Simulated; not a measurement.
**Run report: B$_{2}$SiNH$_{6}$F, single-point calculation**

System: B$_{2}$SiNH$_{6}$F.
Method: RKS revPBE-d3bjatm/cc-pVTZ.

Some settings of this run were made unusual or wrong on purpose. The geometry comes from this level: PBE0-D4/def2-TZVP.

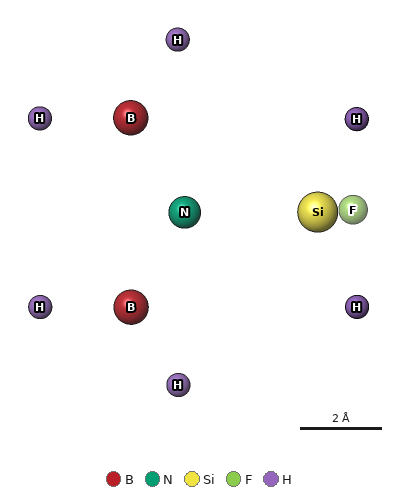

Figure 1. The structure (ball-and-stick view, seen at a tilt). Sticks are drawn by distance; a stretched bond gets none, so the picture shows separate pieces.

What the run reported

- outcome: converged
- total energy: −13502.0025 eV
- mean-field energy: −13501.5370 eV
- dispersion energy: −0.4655 eV
- largest force (length of the vector): 2.283 eV/Å
- dipole moment: 8.79 D
- hardware: 4 threads of Arm Neoverse V2, 23 GiB of memory available, shared host
- wall time: 2.5 s (CPU time 8.9 s)
- peak memory: 0.21 GiB

What went wrong

The input was spoiled on purpose: the coordinates are scaled as if typed in the wrong unit. The run converged all the same; its numbers are those of the faulty input and shouldn't be used.

Input file
```yaml
crystal:
  periodic: [false, false, false]
  atoms:
    - {symbol: B, position_ang: [-1.753106, -0.034375, 2.432481]}
    - {symbol: N, position_ang: [0.059338, -0.317211, 0.446649]}
    - {symbol: B, position_ang: [2.349154, -1.697688, 0.846206]}
    - {symbol: Si, position_ang: [-0.462275, 1.171297, -2.456463]}
    - {symbol: F, position_ang: [0.684081, 3.957767, -2.354223]}
    - {symbol: H, position_ang: [-1.377707, -1.031140, 4.421451]}
    - {symbol: H, position_ang: [-3.615830, 1.197633, 2.064648]}
    - {symbol: H, position_ang: [3.866465, -1.833610, -0.827792]}
    - {symbol: H, position_ang: [2.707526, -2.689646, 2.840441]}
    - {symbol: H, position_ang: [0.872870, -0.226235, -4.469235]}
    - {symbol: H, position_ang: [-3.207308, 1.395493, -2.905421]}
basis:
  gaussian: {orbitals: cc-pVTZ, fitting: {mean_field: cc-pVTZ-jkfit}, point_charges: [{charge: 0.50, position_ang: [4.637, -0.810, -0.082]}]}
hamiltonian: {xc: {name: revPBE}, dispersion: d3bjatm}
scf: {lower_state_search: off}
output: {forces: true}
```

Run as:
```bash
dft run in.yaml --threads 4 --pin off --events-out ev --progress --plain --max-ram 10444MiB
```

The program's output
```
Functional definition: revPBE
  name "revPBE"
  cite "Zhang & Yang, Phys. Rev. Lett. 80, 890 (1998) doi:10.1103/PhysRevLett.80.890"
  cite "Perdew, Burke & Ernzerhof, Phys. Rev. Lett. 77, 3865 (1996) doi:10.1103/PhysRevLett.77.3865"
  parameter kappa = 1.245
  parameter beta = 0.06672455060314922
  exchange = pbe_x(kappa = kappa, mu = beta*pi^2/3)
  correlation = pbe_c(beta = beta)
these checks for a lower state are left out or cut short: stability, starts, cluster_reference, orbital_swaps, neighbouring_geometries, increment
617 factors; integrals over basis functions are off by at most 8.5e-1 eV
mean field evaluation 1: about -13428.2792 eV, gradient 1.3e2 eV
mean field evaluation 2: about -12373.6599 eV, gradient 3.2e2 eV
mean field evaluation 4: about -13335.6899 eV, gradient 1.7e2 eV
mean field evaluation 8: about -13498.8400 eV, gradient 9.0e0 eV
mean field evaluation 16: about -13501.5254 eV, gradient 3.9e-1 eV
mean field -13501.53691473 eV, -496.1723299459 hartree, gradient 2.7e-6 eV, S^2 0.000000; 0 other end points of the search recorded, 0 dependent functions left out
the calculation of the forces begins
reference -13501.53699292 eV, -496.1723328193 hartree; 23, 23 occupied and 215, 215 virtual orbitals, 617 factors
Total energy: -13502.00253360 eV, -496.1894411236 hartree
Atom 0 at    -1.753106    -0.034375     2.432481 Å, force    -0.135379     0.150835     0.585480 eV/Å
Atom 1 at     0.059338    -0.317211     0.446649 Å, force    -0.017177    -0.662660     0.392334 eV/Å
Atom 2 at     2.349154    -1.697688     0.846206 Å, force     0.045312     0.148660     0.577452 eV/Å
Atom 3 at    -0.462275     1.171297    -2.456463 Å, force     0.104163     0.694404    -0.451122 eV/Å
Atom 4 at     0.684081     3.957767    -2.354223 Å, force    -0.659373    -1.639487    -0.066749 eV/Å
Atom 5 at    -1.377707    -1.031140     4.421451 Å, force    -0.352432     0.963304    -2.039626 eV/Å
Atom 6 at    -3.615830     1.197633     2.064648 Å, force     1.870988    -1.237385     0.266129 eV/Å
Atom 7 at     3.866465    -1.833610    -0.827792 Å, force    -0.902924     0.567557     1.689362 eV/Å
Atom 8 at     2.707526    -2.689646     2.840441 Å, force    -0.295359     0.890333    -1.996357 eV/Å
Atom 9 at     0.872870    -0.226235    -4.469235 Å, force    -0.709802     0.752563     1.105303 eV/Å
Atom 10 at    -3.207308     1.395493    -2.905421 Å, force     1.476225    -0.122985     0.259813 eV/Å
Dipole moment:    -1.598639    -0.682495     0.573091 e Å
Checks for a lower state left out: stability, starts, cluster_reference, orbital_swaps, neighbouring_geometries, increment
```
